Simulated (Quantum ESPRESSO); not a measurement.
# Band extrema and thermoelectric coefficients of SiO2, part 2 of 6

Wanted: the gap, valleys, effective masses and constant-relaxation-time transport of SiO2.

Quantum ESPRESSO 7.5; DFT PBEsol, scalar-relativistic, plane waves, GBRV ultrasoft pseudopotentials.

So far, gap on the ground-state mesh (eV): step 2 (a first look on a coarse mesh) 5.63.

## 3. Relaxing the structure

Gaps and masses hang on the geometry, which is therefore relaxed at this level first.

The input, relax.in:

```
&control
   calculation = 'vc-relax'
   prefix = 'x'
   outdir = './tmp'
   pseudo_dir = './pseudo'
   tprnfor = .true.
   tstress = .true.
   forc_conv_thr = 2.0d-05
   etot_conv_thr = 1.0d-07
   nstep = 40
/
&system
   ibrav = 0
   nat = 12
   ntyp = 2
   ecutwfc = 45.0
   ecutrho = 270.0
   occupations = 'fixed'
   nbnd = 34
/
&electrons
   conv_thr = 1.0d-11
   mixing_beta = 0.7
   electron_maxstep = 100
/
&ions
/
&cell
   press_conv_thr = 0.1
/
ATOMIC_SPECIES
 Si     28.0850  Si.upf
 O      15.9990  O.upf
CELL_PARAMETERS angstrom
     4.932900000    0.000000000    0.000000000
     0.000000000    4.932900000    0.000000000
     0.000000000    0.000000000    6.464500000
ATOMIC_POSITIONS crystal
 Si     0.817705000   0.817705000   0.500000000
 Si     0.682295000   0.317705000   0.250000000
 Si     0.182295000   0.182295000   0.000000000
 Si     0.317705000   0.682295000   0.750000000
 O      0.268340000   0.364570000   0.801930000
 O      0.135430000   0.768340000   0.551930000
 O      0.731660000   0.635430000   0.301930000
 O      0.864570000   0.231660000   0.051930000
 O      0.768340000   0.135430000   0.448070000
 O      0.635430000   0.731660000   0.698070000
 O      0.231660000   0.864570000   0.948070000
 O      0.364570000   0.268340000   0.198070000
K_POINTS automatic
 4 4 4 0 0 0
```

The run is started by

```sh
> OMP_NUM_THREADS=1 mpirun -n 4 pw.x -nk 4 -in relax.in > relax.out
```

The log of the run:

```text
[banner, memory and clock lines left out]
Program PWSCF v.7.5

     Message from routine setup:
     using ibrav=0 with symmetry is DISCOURAGED, use correct ibrav instead

     G-vector sticks info

     bravais-lattice index     =            0
     lattice parameter (alat)  =       9.3218  a.u.
     unit-cell volume          =    1061.5395 (a.u.)^3
     number of atoms/cell      =           12
     number of atomic types    =            2
     number of electrons       =        64.00
     number of Kohn-Sham states=           34
     kinetic-energy cutoff     =      45.0000  Ry
     charge density cutoff     =     270.0000  Ry
     scf convergence threshold =      1.0E-11
     mixing beta               =       0.7000
     number of iterations used =            8  plain     mixing
     energy convergence thresh.=      1.0E-07
     force convergence thresh. =      2.0E-05
     press convergence thresh. =      1.0E-01
     Exchange-correlation= SLA  PW   PSX  PSC
                           (   1   4  10   8   0   0   0)
     nstep                     =           40

     celldm(1)=   9.321830  celldm(2)=   0.000000  celldm(3)=   0.000000
     celldm(4)=   0.000000  celldm(5)=   0.000000  celldm(6)=   0.000000

     crystal axes: (cart. coord. in units of alat)
               a(1) = (   1.000000   0.000000   0.000000 )
               a(2) = (   0.000000   1.000000   0.000000 )
               a(3) = (   0.000000   0.000000   1.310487 )

     reciprocal axes: (cart. coord. in units 2 pi/alat)
               b(1) = (  1.000000  0.000000  0.000000 )
               b(2) = (  0.000000  1.000000  0.000000 )
               b(3) = (  0.000000  0.000000  0.763075 )

     PseudoPot. # 1 for Si read from file:
     ./pseudo/Si.upf
     Pseudo is Ultrasoft + core correction, Zval =  4.0
     Using radial grid of  899 points,  6 beta functions with:
                l(1) =   0
                l(2) =   0
                l(3) =   1
                l(4) =   1
                l(5) =   2
                l(6) =   2
     Q(r) pseudized with  8 coefficients,  rinner =    0.900   0.900   0.900
                                                       0.900   0.900

     PseudoPot. # 2 for O  read from file:
     ./pseudo/O.upf
     Pseudo is Ultrasoft + core correction, Zval =  6.0
     Using radial grid of  737 points,  5 beta functions with:
                l(1) =   0
                l(2) =   0
                l(3) =   1
                l(4) =   1
                l(5) =   2
     Q(r) pseudized with  8 coefficients,  rinner =    0.900   0.900   0.900
                                                       0.900   0.900

     atomic species   valence    mass     pseudopotential
     Si                4.00    28.08500     Si( 1.00)
     O                 6.00    15.99900     O ( 1.00)

      8 Sym. Ops. (no inversion) found ( 6 have fractional translation)

   Cartesian axes

     site n.     atom                  positions (alat units)
         1        Si     tau(   1) = (   0.8177050   0.8177050   0.6552434  )
         2        Si     tau(   2) = (   0.6822950   0.3177050   0.3276217  )
         3        Si     tau(   3) = (   0.1822950   0.1822950   0.0000000  )
         4        Si     tau(   4) = (   0.3177050   0.6822950   0.9828650  )
         5        O      tau(   5) = (   0.2683400   0.3645700   1.0509186  )
         6        O      tau(   6) = (   0.1354300   0.7683400   0.7232969  )
         7        O      tau(   7) = (   0.7316600   0.6354300   0.3956753  )
         8        O      tau(   8) = (   0.8645700   0.2316600   0.0680536  )
         9        O      tau(   9) = (   0.7683400   0.1354300   0.5871898  )
        10        O      tau(  10) = (   0.6354300   0.7316600   0.9148115  )
        11        O      tau(  11) = (   0.2316600   0.8645700   1.2424332  )
        12        O      tau(  12) = (   0.3645700   0.2683400   0.2595681  )

     number of k points=    18
                       cart. coord. in units 2pi/alat
        k(    1) = (   0.0000000   0.0000000   0.0000000), wk =   0.0312500
        k(    2) = (   0.0000000   0.0000000   0.1907688), wk =   0.0625000
        k(    3) = (   0.0000000   0.0000000  -0.3815376), wk =   0.0312500
        k(    4) = (   0.0000000   0.2500000   0.0000000), wk =   0.1250000
        k(    5) = (   0.0000000   0.2500000   0.1907688), wk =   0.2500000
        k(    6) = (   0.0000000   0.2500000  -0.3815376), wk =   0.1250000
        k(    7) = (   0.0000000  -0.5000000   0.0000000), wk =   0.0625000
        k(    8) = (   0.0000000  -0.5000000   0.1907688), wk =   0.1250000
        k(    9) = (   0.0000000  -0.5000000  -0.3815376), wk =   0.0625000
        k(   10) = (   0.2500000   0.2500000   0.0000000), wk =   0.1250000
        k(   11) = (   0.2500000   0.2500000   0.1907688), wk =   0.2500000
        k(   12) = (   0.2500000   0.2500000  -0.3815376), wk =   0.1250000
        k(   13) = (   0.2500000  -0.5000000   0.0000000), wk =   0.1250000
        k(   14) = (   0.2500000  -0.5000000   0.1907688), wk =   0.2500000
        k(   15) = (   0.2500000  -0.5000000  -0.3815376), wk =   0.1250000
        k(   16) = (  -0.5000000  -0.5000000   0.0000000), wk =   0.0312500
[...]
Dense  grid:    79531 G-vectors     FFT dimensions: (  50,  50,  64)

     Smooth grid:    43257 G-vectors     FFT dimensions: (  40,  40,  60)

     Check: negative core charge=   -0.000002

     Initial potential from superposition of free atoms

     starting charge      63.9974, renormalised to      64.0000
     Starting wfcs are   48 randomized atomic wfcs

     per-process dynamical memory:    81.0 Mb

     Self-consistent Calculation

     iteration #  1     ecut=    45.00 Ry     beta= 0.70
     Davidson diagonalization with overlap
     ethr =  1.00E-02,  avg # of iterations =  2.0

     total energy              =    -296.12925451 Ry
     estimated scf accuracy    <       2.98411915 Ry

     iteration #  2     ecut=    45.00 Ry     beta= 0.70
     Davidson diagonalization with overlap
     ethr =  4.66E-03,  avg # of iterations =  2.1

     total energy              =    -297.14546634 Ry
     estimated scf accuracy    <       1.74285845 Ry

     iteration #  3     ecut=    45.00 Ry     beta= 0.70
     Davidson diagonalization with overlap
     ethr =  2.72E-03,  avg # of iterations =  2.0

     total energy              =    -297.37484531 Ry
     estimated scf accuracy    <       0.03096833 Ry

     iteration #  4     ecut=    45.00 Ry     beta= 0.70
     Davidson diagonalization with overlap
     ethr =  4.84E-05,  avg # of iterations =  4.9

     total energy              =    -297.39229207 Ry
[...]
3        Si     tau(   3) = (   0.2053506   0.2053506  -0.0000000  )
         4        Si     tau(   4) = (   0.3042980   0.7149991   1.0646009  )
         5        O      tau(   5) = (   0.2656402   0.4048431   1.1656102  )
         6        O      tau(   6) = (   0.1048054   0.7752888   0.8107433  )
         7        O      tau(   7) = (   0.7536568   0.6144539   0.4558763  )
         8        O      tau(   8) = (   0.9144917   0.2440083   0.1010093  )
         9        O      tau(   9) = (   0.7752888   0.1048054   0.6087247  )
        10        O      tau(  10) = (   0.6144539   0.7536568   0.9635917  )
        11        O      tau(  11) = (   0.2440083   0.9144917   1.3184586  )
        12        O      tau(  12) = (   0.4048431   0.2656402   0.2538577  )

     number of k points=    18
                       cart. coord. in units 2pi/alat
[...]
k(   11) = (   0.2452671   0.2452671   0.1761223), wk =   0.2500000
        k(   12) = (   0.2452671   0.2452671  -0.3522447), wk =   0.1250000
        k(   13) = (   0.2452671  -0.4905341   0.0000000), wk =   0.1250000
        k(   14) = (   0.2452671  -0.4905341   0.1761223), wk =   0.2500000
        k(   15) = (   0.2452671  -0.4905341  -0.3522447), wk =   0.1250000
        k(   16) = (  -0.4905341  -0.4905341   0.0000000), wk =   0.0312500
        k(   17) = (  -0.4905341  -0.4905341   0.1761223), wk =   0.0625000
        k(   18) = (  -0.4905341  -0.4905341  -0.3522447), wk =   0.0312500

     Dense  grid:    89561 G-vectors     FFT dimensions: (  50,  50,  72)

     Smooth grid:    48729 G-vectors     FFT dimensions: (  48,  48,  60)

     Check: negative core charge=   -0.000002

     Initial potential from superposition of free atoms

     starting charge      63.9974, renormalised to      64.0000
     Starting wfcs are   48 randomized atomic wfcs

     per-process dynamical memory:    91.8 Mb

     Self-consistent Calculation

[...]
total energy              =    -297.40547282 Ry
[...]
iteration # 13     ecut=    45.00 Ry     beta= 0.70
     Davidson diagonalization with overlap
     ethr =  2.69E-10,  avg # of iterations =  2.0

     total energy              =    -297.40547282 Ry
     estimated scf accuracy    <       0.00000003 Ry

     iteration # 14     ecut=    45.00 Ry     beta= 0.70
     Davidson diagonalization with overlap
     ethr =  4.97E-11,  avg # of iterations =  2.0

     total energy              =    -297.40547283 Ry
     estimated scf accuracy    <          6.7E-10 Ry

     iteration # 15     ecut=    45.00 Ry     beta= 0.70
     Davidson diagonalization with overlap
     ethr =  1.04E-12,  avg # of iterations =  4.3

     total energy              =    -297.40547283 Ry
     estimated scf accuracy    <          3.0E-10 Ry

     iteration # 16     ecut=    45.00 Ry     beta= 0.70
     Davidson diagonalization with overlap
     ethr =  4.72E-13,  avg # of iterations =  2.0

     total energy              =    -297.40547283 Ry
     estimated scf accuracy    <          7.7E-10 Ry

     iteration # 17     ecut=    45.00 Ry     beta= 0.70
     Davidson diagonalization with overlap
     ethr =  4.72E-13,  avg # of iterations =  1.2

     total energy              =    -297.40547283 Ry
     estimated scf accuracy    <          3.0E-10 Ry

     iteration # 18     ecut=    45.00 Ry     beta= 0.70
     Davidson diagonalization with overlap
     ethr =  4.72E-13,  avg # of iterations =  1.2

     total energy              =    -297.40547283 Ry
     estimated scf accuracy    <          7.8E-11 Ry

     iteration # 19     ecut=    45.00 Ry     beta= 0.70
     Davidson diagonalization with overlap
     ethr =  1.23E-13,  avg # of iterations =  2.0

     total energy              =    -297.40547283 Ry
     estimated scf accuracy    <          1.3E-13 Ry

     iteration # 20     ecut=    45.00 Ry     beta= 0.70
     Davidson diagonalization with overlap
     ethr =  1.00E-13,  avg # of iterations =  1.0

     End of self-consistent calculation

          k = 0.0000 0.0000 0.0000 (  6081 PWs)   bands (ev):

[...]
k = 0.0000 0.0000 0.1761 (  6088 PWs)   bands (ev):

[...]
k = 0.0000 0.0000-0.3522 (  6084 PWs)   bands (ev):

[...]
k = 0.0000 0.2453 0.0000 (  6098 PWs)   bands (ev):

[...]
k = 0.0000 0.2453 0.1761 (  6079 PWs)   bands (ev):

[...]
k = 0.0000 0.2453-0.3522 (  6074 PWs)   bands (ev):

[...]
k = 0.0000-0.4905 0.0000 (  6108 PWs)   bands (ev):

[...]
k = 0.0000-0.4905 0.1761 (  6106 PWs)   bands (ev):

[...]
k = 0.0000-0.4905-0.3522 (  6088 PWs)   bands (ev):

[...]
k = 0.2453 0.2453 0.0000 (  6082 PWs)   bands (ev):

[...]
k = 0.2453 0.2453 0.1761 (  6091 PWs)   bands (ev):

[...]
8.0665   9.3990

          k = 0.2453 0.2453-0.3522 (  6102 PWs)   bands (ev):

[...]
8.6798   8.6798

          k = 0.2453-0.4905 0.0000 (  6088 PWs)   bands (ev):

[...]
9.0291   9.0291

          k = 0.2453-0.4905 0.1761 (  6098 PWs)   bands (ev):

[...]
9.1524   9.1524

          k = 0.2453-0.4905-0.3522 (  6100 PWs)   bands (ev):

[...]
9.3271   9.3271

          k =-0.4905-0.4905 0.0000 (  6052 PWs)   bands (ev):

[...]
9.6353   9.6353

          k =-0.4905-0.4905 0.1761 (  6100 PWs)   bands (ev):

   -17.2944 -17.2944 -17.2836 -17.2836 -16.1751 -16.1751 -16.1678 -16.1678
    -6.4055  -6.4055  -6.3280  -6.3280  -4.0239  -4.0239  -3.9271  -3.9271
    -1.9027  -1.9027  -1.8216  -1.8216  -1.2829  -1.2829  -1.1802  -1.1802
    -0.2823  -0.2823  -0.2509  -0.2509   0.4519   0.4519   0.4935   0.4935
     9.8056   9.8056

          k =-0.4905-0.4905-0.3522 (  6120 PWs)   bands (ev):

   -17.2886 -17.2886 -17.2886 -17.2886 -16.1722 -16.1722 -16.1722 -16.1722
    -6.3586  -6.3586  -6.3586  -6.3586  -3.9955  -3.9955  -3.9955  -3.9955
    -1.8929  -1.8929  -1.8929  -1.8929  -1.1579  -1.1579  -1.1579  -1.1579
    -0.2721  -0.2721  -0.2721  -0.2721   0.4428   0.4428   0.4428   0.4428
    10.1436  10.1436

     highest occupied, lowest unoccupied level (ev):     1.0715    6.6570

!    total energy              =    -297.40547283 Ry
     estimated scf accuracy    <          4.0E-14 Ry

     The total energy is the sum of the following terms:
     one-electron contribution =    -185.85115552 Ry
     hartree contribution      =     123.46210807 Ry
     xc contribution           =     -76.21488025 Ry
     ewald contribution        =    -158.80154513 Ry

     convergence has been achieved in  20 iterations

     Forces acting on atoms (cartesian axes, Ry/au):

[...]
atom    5 type  2   force =    -0.00000865   -0.00002006    0.00002644
     atom    6 type  2   force =     0.00002006   -0.00000865    0.00002644
     atom    7 type  2   force =     0.00000865    0.00002006    0.00002644
     atom    8 type  2   force =    -0.00002006    0.00000865    0.00002644
     atom    9 type  2   force =    -0.00000865    0.00002006   -0.00002644
     atom   10 type  2   force =     0.00002006    0.00000865   -0.00002644
     atom   11 type  2   force =     0.00000865   -0.00002006   -0.00002644
     atom   12 type  2   force =    -0.00002006   -0.00000865   -0.00002644

     Total force =     0.000111     Total SCF correction =     0.000000

     Computing stress (Cartesian axis) and pressure

          total   stress  (Ry/bohr**3)                   (kbar)     P=       -0.56
  -0.00000453   0.00000000   0.00000000           -0.67        0.00        0.00
   0.00000000  -0.00000453   0.00000000            0.00       -0.67        0.00
   0.00000000   0.00000000  -0.00000230            0.00        0.00       -0.34

     XML data file, charge density, pseudopotentials, collected wavefunctions
```

Wall time 8.6 min (4 MPI ranks of Arm Neoverse V1, shared host); peak memory 0.22 GiB; 34 min of CPU time.

Relaxation path:

```tsv
step	energy less that of the first step (eV)	largest force (eV/Å)	volume (Å³)
1	0.0000	0.1326	157.30
2	-0.0166	0.2691	158.59
3	-0.0298	0.1519	159.33
4	-0.0467	0.1811	159.83
5	-0.0650	0.1711	160.38
6	-0.0751	0.1493	161.01
7	-0.0836	0.1244	161.90
8	-0.0941	0.0687	163.52
9	-0.0998	0.0786	164.69
10	-0.1033	0.1316	165.47
11	-0.1082	0.1590	166.52
12	-0.1169	0.1692	168.35
13	-0.1287	0.1508	170.91
14	-0.1421	0.0867	174.43
15	-0.1492	0.0347	176.72
16	-0.1510	0.0143	177.13
17	-0.1512	0.0034	177.09
18	-0.1512	0.0026	177.07
19	-0.1512	0.0021	177.04
20	-0.1512	0.0011	177.03
21	-0.1512	0.0005	177.02
22	-0.1582	0.0009	177.02
```

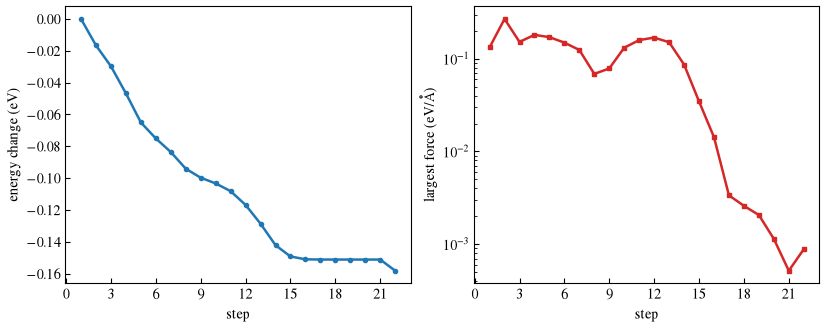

Energy and largest force along the relaxation.

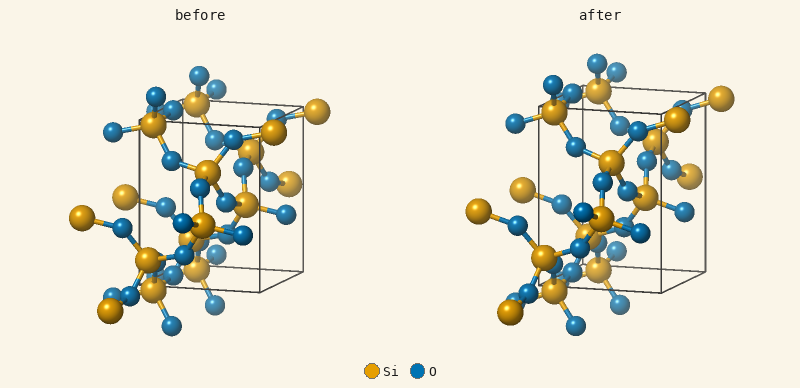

The structure before and after the relaxation, drawn at the same scale.

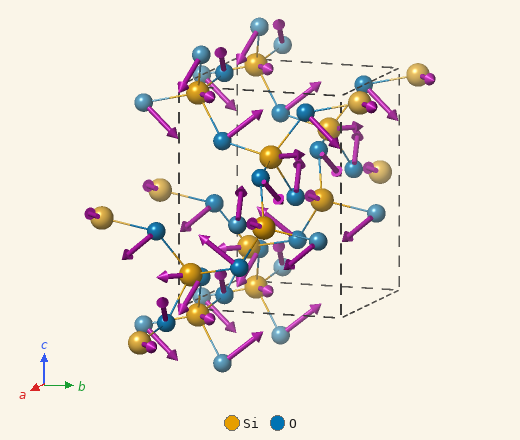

Displacements in the relaxation, exaggerated, measured against the changing cell; the longest in the cell stands for 0.22 Å. 2×1×1 cells are drawn. Some periodic images of atoms are drawn too.

```tsv
conventional cell, symmetrised	before	after	change
a (Å)	4.933	5.028	+1.9 %
b (Å)	4.933	5.028	+1.9 %
c (Å)	6.465	7.002	+8.3 %
volume (Å³/atom)	13.11	14.75	+12.5 %
```

The atoms that moved most (Å, as changes of fractional coordinates times the final cell):

```tsv
atom	dx	dy	dz	length
O7	0.039	-0.164	0.135	0.216
O8	0.164	0.039	0.135	0.216
O11	0.039	0.164	-0.135	0.216
O10	-0.164	0.039	-0.135	0.216
O9	-0.039	-0.164	-0.135	0.216
O12	0.164	-0.039	-0.135	0.216
O5	-0.039	0.164	0.135	0.216
O6	-0.164	-0.039	0.135	0.216
```

Numbers from this step:

| Item | Value |
| --- | --- |
| free energy | -4046.4076 eV |
| energy per atom | -337.2006 eV |
| volume per atom | 14.75 Å³ |
| pressure | -0.056 GPa |
| gap on the ground-state mesh | 5.585 eV |

The relaxation ends with a largest force of 8.8e-4 eV/Å.

(Continued in part 3 of 6.)

[Launcher and loader lines and one remark on files are left out of these logs.]

[Logs are printed without paths, hosts, clocks, repeated set-up lines and the standing remarks that a program may print on its own settings, such as how far it seeks lower states.]

[Hosts, paths, dates, database ids (printed as entryN), source tags and the programs' standing remarks are cut or masked in the printed files.]
